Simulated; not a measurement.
# VAu4: Hubbard U from linear response

Wanted: U for V in VAu4 without fitting to experiment.

Method: functionals named at each step; plane waves, collinear spin, no spin–orbit coupling.

## Step 1: The starting structure

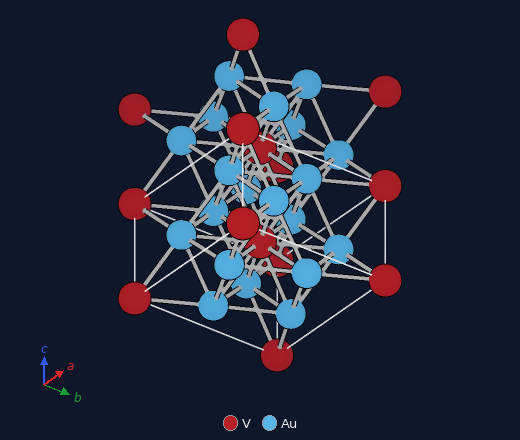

The starting structure, seen from a free direction (vanadium red, gold blue). 1×1×2 cells are drawn. This picture shows the conventional cell, with its axes. Some periodic images of atoms are drawn too.

The cell comes from a database of computed structures, and need not be the one that the compound takes in experiment.

## Step 2: Choosing the state

The response depends on the magnetic state, so a state is chosen first.

2 starts were run under PBE; the lowest per atom is taken, and its run is shown. Energies are taken at zero occupation width.

input.yaml reads:

```yaml
crystal:
  lattice:
    - [-6.49105035, 6.49105035, 4.03005604]
    - [0.0, 0.0, 4.03005604]
    - [0.0, 6.49105035, 0.0]
  atoms:
    - { symbol: V, position: [0.0, 0.0, 0.0], spin: 1.5 }
    - { symbol: V, position: [0.5, 0.0, 0.0], spin: -1.5 }
    - { symbol: Au, position: [0.79525645, 0.20474355, 0.80815997] }
    - { symbol: Au, position: [0.29525645, 0.20474355, 0.80815997] }
    - { symbol: Au, position: [0.70474355, 0.79525645, 0.19184003] }
    - { symbol: Au, position: [0.20474355, 0.79525645, 0.19184003] }
    - { symbol: Au, position: [0.60341642, 0.39658358, 0.60132713] }
    - { symbol: Au, position: [0.10341642, 0.39658358, 0.60132713] }
    - { symbol: Au, position: [0.89658358, 0.60341642, 0.39867287] }
    - { symbol: Au, position: [0.39658358, 0.60341642, 0.39867287] }
magnetization:
  spin_polarized: true
kpoints:
  mp_grid: { grid: [5, 10, 10] }
hamiltonian:
  xc: pbe
scf:
  occupations: { method: fermi_dirac, width: 0.09 }
output:
  eigenvalues: true
  write_density: true
  write_potential: true
  elf: true
  volumetric_format: npy
```

Run with:

```console
$ dft run input.yaml --threads 4 --pin off --max-ram 8192MiB --backend cpu --events-out ev --progress --plain --runs-dir out
```

Numbers of over 12 decimals in the logs are rounded to 6 here.

Output:

```text
Engine: dft, aarch64-unknown-linux-gnu
Pseudopotentials: kind: paw
Pseudopotential: V, paw, valence charge 13, recommended cutoff 420 eV (normal), V.paw
Pseudopotential: Au, paw, valence charge 19, recommended cutoff 420 eV (normal), Au.paw
Functional definition: PBE
  parameter kappa = 0.804
  parameter beta = 0.066725
  exchange = pbe_x(kappa = kappa, mu = beta*pi^2/3)
  correlation = pbe_c(beta = beta)
Crystal: 10 atoms, lattice volume = 169.801 Å³
Basis set: ecut = 420 eV, 3313 PW (Γ)
Bands: 109, of which v1, the nominal top of the filled ones, is band 89 counted from 1 (88 counted from 0)
Symmetry: 8 space group operations
Space group: P4/m (ITA 83), of the structure as read, at distance tolerance 5.5e-5 Å
Magnetic group: BNS 83.50 (UNI 710), of the structure as read, at distance tolerance 5.5e-5 Å
k-points: 81 of 500
Non-local potential: V, projectors of the file, l = 0: 3, l = 1: 2, l = 2: 3, l = 3: 1
Non-local potential: Au, projectors of the file, l = 0: 3, l = 1: 2, l = 2: 2, l = 3: 1
PAW form: soft (Blöchl's): semilocal exchange-correlation on the pseudo side does not see the compensation charge
PAW one-centre angular grid: V, 590 points (default); XC on 64 Gauss nodes
PAW one-centre angular grid: Au, 590 points (default); XC on 64 Gauss nodes
Initial density: superposition of atomic densities (chi_scale 0.1, normalization cell, long waves kept (reshape's long-wave potential 0.00 eV rms))
Starting moments: Σ|m| = 3 μB on 2 of 10 sites
Starting magnetic order: antiferromagnet; a translation exchanges its spin sublattices: spin-degenerate at every k-point
[...]
SCF converged after 13 iterations
Magnetization: 0.0000 μB (89.0000 up, 89.0000 down)
Absolute magnetization: 5.2102 μB (∫|ρ↑−ρ↓|, with the PAW one-centre terms)
Spin contamination: 2.0537 ħ² per cell (⟨S²⟩ above its minimum at these occupations)
Per-site moments (μB) at R_I (Å): [(2.139749, 1.180069), (-2.139749, 1.180069), (-0.020907, 1.168678), (0.020907, 1.168678), (0.020907, 1.168678), (-0.020907, 1.168678), (-0.020907, 1.168678), (0.020907, 1.168678), (0.020907, 1.168678), (-0.020907, 1.168678)]
Free energy (F): -111019.770022 eV
Harris-Foulkes:  -111019.770022 eV  (|F-HF|=1.04e-8)
Internal energy: -111019.555644 eV  (E = F + TS)
E sigma→0 (E₀):  -111019.662833 eV
Entropy (-TS):   -0.214377 eV (-21.438 meV/atom)
Fermi energy:    19.467065 eV
--- Per-component energies (eV) ---
  E_band       = -2115.086591
  E_kinetic    = 5501.883940
  E_local      = -16083.271002  (includes V_loc(G=0)·N_el)
  E_nonlocal   = 500.562547
  E_hartree    = 6892.287543
  E_xc         = -2085.020475
  E_vxc        = -2532.721732  (∫ρ·V_xc dr)
  E_paw        = -79877.878238  (= ΣΔE_a)
  E_vpaw       = -3286.130002  (= ΣTr[D̂ρ^β])
  E_aug_tail   = 0.012335  (compensation charges beyond the density's cutoff)
  E_ewald      = -25868.132294
  E_smearing   = -0.214377  (= −TS)
  E_closure    = 0.000000  (closes the sum)
  Σ components = -111019.770022   (vs F -111019.770022, Δ=0.00e0)
--- Band table (eV; the first three rows and the last of 162) ---
  k-point 0 ↑: bands = [... 85 lower, 17.5257, 18.9721, 19.2465, 19.5692, 19.5692, 20.3917, 20.6839, 20.8742, ... 16 higher]
  k-point 1 ↑: bands = [... 85 lower, 18.0105, 18.9392, 19.2414, 19.4807, 19.5604, 20.2463, 20.5944, 20.6867, ... 16 higher]
  k-point 2 ↑: bands = [... 85 lower, 18.5443, 18.8937, 19.2273, 19.3850, 19.5328, 20.0325, 20.5615, 20.7658, ... 16 higher]
  k-point 80 ↓: bands = [... 85 lower, 18.1028, 18.9758, 19.1372, 19.3598, 19.6059, 20.0414, 20.4005, 20.4671, ... 16 higher]
```

Run time: 49 s. Hardware: 4 threads of Arm Neoverse V2, shared host; peak memory 1.9 GiB.

In the SCF lines HF is the Harris–Foulkes energy and dr2 the Hartree energy of the density residual, in eV; the loop may stop once dr2 is under the threshold and the program's other checks hold. Hψ counts applications of the Hamiltonian.

| start | atoms | final state | energy (meV an atom) |
| --- | --- | --- | --- |
| parallel + | 5 | ferromagnetic | 17.5 |
| compensated q=(1/2,1/2,1/2) +− | 10 | antiferromagnetic | 0.0 |

Spin moment in the sphere by atom:

| atom | spin moment in the sphere (μB) |
| --- | --- |
| V1 | 2.14 |
| V2 | -2.14 |
| Au3 | -0.02 |
| Au4 | 0.02 |
| Au5 | 0.02 |
| Au6 | -0.02 |
| Au7 | -0.02 |
| Au8 | 0.02 |
| Au9 | 0.02 |
| Au10 | -0.02 |

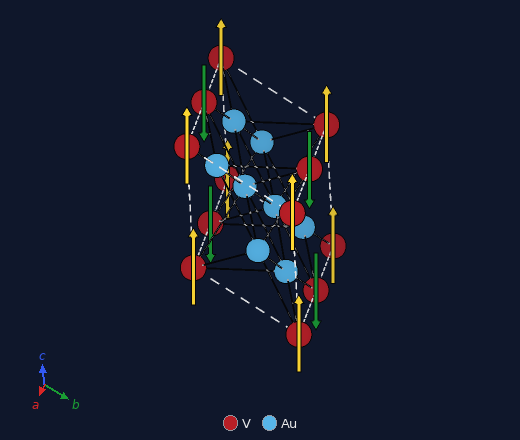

Spin moment in the sphere as arrows, the longest 2.14 μB. Up and down stand for the sign. Arrows give size and sign along the axis of quantisation, drawn up and down the page. The two directions have two colours. Bonds to atoms that aren't drawn are left out. Some periodic images of atoms are drawn too.

Spin density of the compensated q=(1/2,1/2,1/2) +− start:

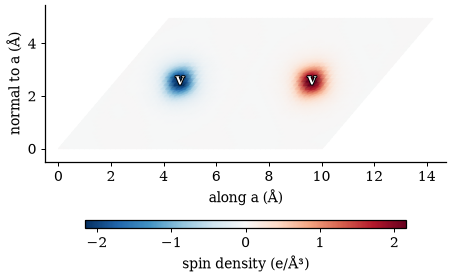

Spin density in the ac plane at fractional y = 0.000, with atoms of V within 0.2 Å of it. The map starts off the cell's origin, so that atoms lie inside it.

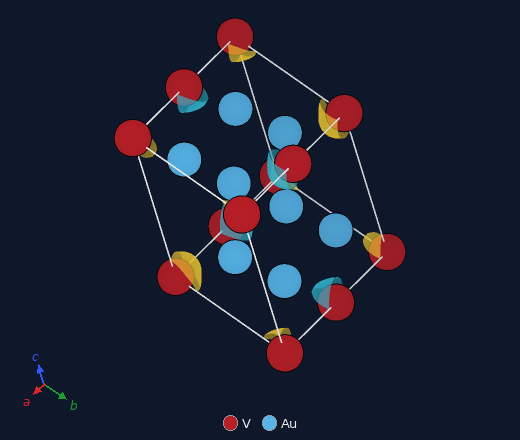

Surfaces of spin density = ±0.38 e/Å³, which hold about 50 % of the integral of its size. The two colours are the two signs.

## Step 3: PBE

A run without U, to see what the plain functional makes of this start.

input.yaml: that of step 2 with these lines changed.

```diff
@@ -6,4 +6,4 @@
   atoms:
-    - { symbol: V, position: [0.0, 0.0, 0.0], spin: 1.5 }
-    - { symbol: V, position: [0.5, 0.0, 0.0], spin: -1.5 }
+    - { symbol: V, position: [0.0, 0.0, 0.0], spin: 2.4 }
+    - { symbol: V, position: [0.5, 0.0, 0.0], spin: -2.4 }
     - { symbol: Au, position: [0.79525645, 0.20474355, 0.80815997] }
@@ -23,8 +23,4 @@
 scf:
-  occupations: { method: fermi_dirac, width: 0.09 }
+  occupations: { method: fermi_dirac, width: 0.1 }
 output:
   eigenvalues: true
-  write_density: true
-  write_potential: true
-  elf: true
-  volumetric_format: npy
```

Output:

```text
[...]
Crystal: 10 atoms, lattice volume = 169.801 Å³
Basis set: ecut = 420 eV, 3313 PW (Γ)
Bands: 110, of which v1, the nominal top of the filled ones, is band 89 counted from 1 (88 counted from 0)
Symmetry: 8 space group operations
[...]
k-points: 81 of 500
[...]
Starting moments: Σ|m| = 4.8 μB on 2 of 10 sites
[...]
SCF iter   1: F=—  HF=-111029.237843 eV  |F-HF|=—  |Δ(HF+E_count)|=         —  Δρ=9.12e-2 (↑9.12e-2 ↓9.12e-2)  dr2=8.95e1  dr2_m=1.38e0  M=0.000 μB ∫|m|=6.751 μB  β_m=0.30  ethr=3.10e-3  ⟨swp⟩=4.1  Hψ=26097  notcnv=0  defer=205
[...]
SCF iter  13: F=-111019.794846 eV  HF=-111019.794846 eV  |F-HF|=8.73e-10  |Δ(HF+E_count)|=   1.78e-9  Δρ=4.10e-7 (↑4.10e-7 ↓4.10e-7)  dr2=1.06e-9  dr2_m=8.04e-11  M=0.000 μB ∫|m|=5.171 μB  ethr=1.63e-11  ⟨swp⟩=7.9  Hψ=28014  notcnv=0
SCF 1 converged in 13 iterations: F = -111019.794846 eV  dr2 = 1.06e-9
[...]
SCF converged after 13 iterations
Magnetization: 0.0000 μB (89.0000 up, 89.0000 down)
Absolute magnetization: 5.2006 μB (∫|ρ↑−ρ↓|, with the PAW one-centre terms)
[...]
Per-site moments (μB) at R_I (Å): [(2.136628, 1.180069), (-2.136628, 1.180069), (-0.020947, 1.168678), (0.020947, 1.168678), (0.020947, 1.168678), (-0.020947, 1.168678), (-0.020947, 1.168678), (0.020947, 1.168678), (0.020947, 1.168678), (-0.020947, 1.168678)]
Free energy (F): -111019.794846 eV
[...]
Internal energy: -111019.536648 eV  (E = F + TS)
E sigma→0 (E₀):  -111019.665747 eV
Entropy (-TS):   -0.258198 eV (-25.820 meV/atom)
Fermi energy:    19.467209 eV
[...]
--- Band table (eV; the first three rows and the last of 162) ---
  k-point 0 ↑: bands = [... 85 lower, 17.5258, 18.9729, 19.2454, 19.5675, 19.5675, 20.3901, 20.6840, 20.8719, ... 17 higher]
  k-point 1 ↑: bands = [... 85 lower, 18.0107, 18.9398, 19.2400, 19.4790, 19.5587, 20.2460, 20.5931, 20.6862, ... 17 higher]
  k-point 2 ↑: bands = [... 85 lower, 18.5448, 18.8933, 19.2257, 19.3834, 19.5311, 20.0329, 20.5600, 20.7650, ... 17 higher]
  k-point 80 ↓: bands = [... 85 lower, 18.1024, 18.9764, 19.1358, 19.3580, 19.6042, 20.0418, 20.3999, 20.4638, ... 17 higher]
```

The job ended after 43 s (4 threads; peak memory 2 GiB).

This step gave:

| Item | Value |
| --- | --- |
| magnetization | 0 μB |
| final state | antiferromagnetic |
| largest moment | 2.137 μB |

## Step 4: PBE, one cell

The cheapest recipe shifts the site in the one cell.

input.yaml: that of step 3 with these lines changed.

```diff
@@ -22,2 +22,5 @@
   xc: pbe
+  hubbard:
+    sites: [{ species: V, l: d, u_eff: linear-response }]
+    projectors: ortho-atomic
 scf:
```

Output:

```text
[...]
davidson cushion auto → off  (block headroom 21 ≥ Hubbard manifold empty extent 7; pin scf.eigensolver.cushion to override)
LR-U cycle 1: input U_eff = [0.000, 0.000] eV
Crystal: 10 atoms, lattice volume = 169.801 Å³
Basis set: ecut = 420 eV, 3313 PW (Γ)
Bands: 110, of which v1, the nominal top of the filled ones, is band 89 counted from 1 (88 counted from 0)
Symmetry: 8 space group operations
[...]
k-points: 81 of 500
[...]
Starting moments: Σ|m| = 4.8 μB on 2 of 10 sites
[...]
SCF iter   1: F=—  HF=-111058.581991 eV  |F-HF|=—  |Δ(HF+E_count)|=         —  Δρ=2.39e-1 (↑2.39e-1 ↓2.39e-1)  dr2=6.54e2  dr2_m=4.54e0  M=0.000 μB ∫|m|=1.718 μB  β_m=0.30  ethr=1.00e-1  ⟨swp⟩=5.3  Hψ=24954  notcnv=0
[...]
SCF iter   6: F=—  HF=-111019.739057 eV  |F-HF|=—  |Δ(HF+E_count)|=   1.60e-1  Δρ=1.25e-2 (↑1.25e-2 ↓1.25e-2)  dr2=8.47e-1  dr2_m=1.16e-1  M=0.000 μB ∫|m|=4.507 μB  β_m=0.30  ethr=2.46e-4  ⟨swp⟩=4.1  Hψ=23530  notcnv=0  defer=18
[...]
spin-set hold released at iteration 6 (site moments contracting): the magnetisation degrees of freedom join the quasi-Newton model from the next iteration; the mixer history was flushed
SCF iter   7: F=—  HF=-111019.719128 eV  |F-HF|=—  |Δ(HF+E_count)|=   1.99e-2  Δρ=4.13e-3 (↑4.13e-3 ↓4.13e-3)  dr2=6.11e-2  dr2_m=8.86e-3  M=0.000 μB ∫|m|=4.877 μB  β_m=0.31  ethr=2.46e-4  ⟨swp⟩=3.1  Hψ=19076  notcnv=0  defer=2
[...]
SCF iter  19: F=-111019.794846 eV  HF=-111019.794846 eV  |F-HF|=1.46e-11  |Δ(HF+E_count)|=  5.82e-11  Δρ=3.42e-8 (↑3.42e-8 ↓3.42e-8)  dr2=6.20e-12  dr2_m=5.58e-13  M=0.000 μB ∫|m|=5.171 μB  ethr=3.89e-12 (applied; sched 1.00e-12)  ⟨swp⟩=2.0  Hψ=16357  notcnv=0
SCF 1 converged in 19 iterations: F = -111019.794846 eV  dr2 = 6.20e-12
[...]
Starting moments: Σ|m| = 4.8 μB on 2 of 10 sites; this step starts from the density that it was given
[...]
the translation (0.5, 0, 0) carries every atom to within crystal.symmetry.tolerance of an atom of its element with the starting moment reversed, but both spin channels are solved: the Hamiltonian holds a term that the translation does not carry onto itself
[...]
SCF 2 converged in 12 iterations: F = -111019.746002 eV  dr2 = 3.43e-12
[...]
SCF 3 converged in 12 iterations: F = -111019.843718 eV  dr2 = 9.26e-12
[...]
LR-U cycle 1: largest |computed − input| of the U and V asked for = 4.8451 eV
LR-U result after 1 cycle(s), on one cell, whose images are shifted too, at d_alpha = 0.0125 eV:
  orbit [0]: n₀ = 3.9087, χ₀ = -1.9705 eV⁻¹, χ = -0.1859 eV⁻¹, U = 4.845 eV, projected Ū = 4.845 eV over the magnetic orbit of site 0 (written back: yes)
[...]
Signs of the perturbation — the screened responses to the two lie 0.06 % off their mean on orbit [0]
[...]
spin-set hold released at iteration 17 (site moments' squared step at or under half its running peak, from the soft ceiling on): the magnetisation degrees of freedom join the quasi-Newton model from the next iteration; the mixer history was flushed
[...]
SCF 4 converged in 27 iterations: F = -111013.923223 eV  dr2 = 4.05e-10
Symmetry: 2 space group operations
k-points: 252 of 500
[...]
SCF 5 converged in 2 iterations: F = -111013.923223 eV  dr2 = 3.59e-10
[...]
SCF converged after 27 iterations
an eigenvalue changed by more than its tolerance at an iteration that met the thresholds in force, so the SCF went on 1 time: the last check found none over its tolerance
Magnetization: 0.0000 μB (89.0000 up, 89.0000 down)
Absolute magnetization: 6.2486 μB (∫|ρ↑−ρ↓|, with the PAW one-centre terms)
[...]
Per-site moments (μB) at R_I (Å): [(2.656972, 1.180069), (-2.656972, 1.180069), (-0.011207, 1.168678), (0.011207, 1.168678), (0.011207, 1.168678), (-0.011207, 1.168678), (-0.011207, 1.168678), (0.011207, 1.168678), (0.011207, 1.168678), (-0.011207, 1.168678)]
Free energy (F): -111013.923223 eV
[...]
Internal energy: -111013.808010 eV  (E = F + TS)
E sigma→0 (E₀):  -111013.865616 eV
Entropy (-TS):   -0.115213 eV (-11.521 meV/atom)
Fermi energy:    19.515008 eV
[...]
--- Band table (eV; the first three rows and the last of 162) ---
  k-point 0 ↑: bands = [... 85 lower, 17.6324, 17.6324, 17.6707, 20.2418, 20.6805, 20.8254, 20.8254, 21.2166, ... 17 higher]
  k-point 1 ↑: bands = [... 85 lower, 17.4424, 17.7863, 18.3733, 19.7559, 20.5455, 20.8127, 20.9743, 21.1863, ... 17 higher]
  k-point 2 ↑: bands = [... 85 lower, 17.3663, 18.1307, 18.6764, 19.5564, 20.5168, 20.7742, 20.8921, 21.3078, ... 17 higher]
  k-point 80 ↓: bands = [... 85 lower, 17.5626, 18.0947, 18.3859, 19.2525, 20.1852, 20.8280, 21.2873, 21.6119, ... 17 higher]
Occupation matrices written to <dir>
```

Elapsed: 5.9 min, on 4 threads; peak memory 6.2 GiB.

The response of each shell:

| site | electrons | χ₀ (1/eV) | χ (1/eV) | U (eV) |
| --- | --- | --- | --- | --- |
| V1 | 3.909 | -1.970 | -0.1859 | 4.85 |
| V2 | 3.909 | -1.970 | -0.1859 | 4.85 |

For V1 the on-site elements alone give 1/χ₀ − 1/χ = 4.87 eV, the inverses of the full matrices 4.60 eV, and the program reports 4.85 eV, after an interpolation towards a dense mesh that it makes on unshifted meshes and on single cells of several shells. The state, moments and gap printed next belong to the closing SCF at this U.

Read from the output:

* magnetization: 0 μB
* final state: antiferromagnetic
* largest moment: 2.657 μB

U on V is 4.85 eV. All images of the site are shifted together here, so the value is not converged.

The run warns that the state on which the response was measured is in doubt.

[end of part 1 of 2]

[Logs and program files are shortened in this print: banners, set-up blocks, solver, clock and traceback lines can be left out without a mark of their own.]

[Logs are printed without paths, hosts, clocks, repeated set-up lines and the standing remarks that a program may print on its own settings, such as how far it seeks lower states.]

[Hosts, paths, dates, database ids (printed as entryN), source tags and the programs' standing remarks are cut or masked in the printed files.]

[Where a cell is said to come from a database of computed structures, the database is the Materials Project.]
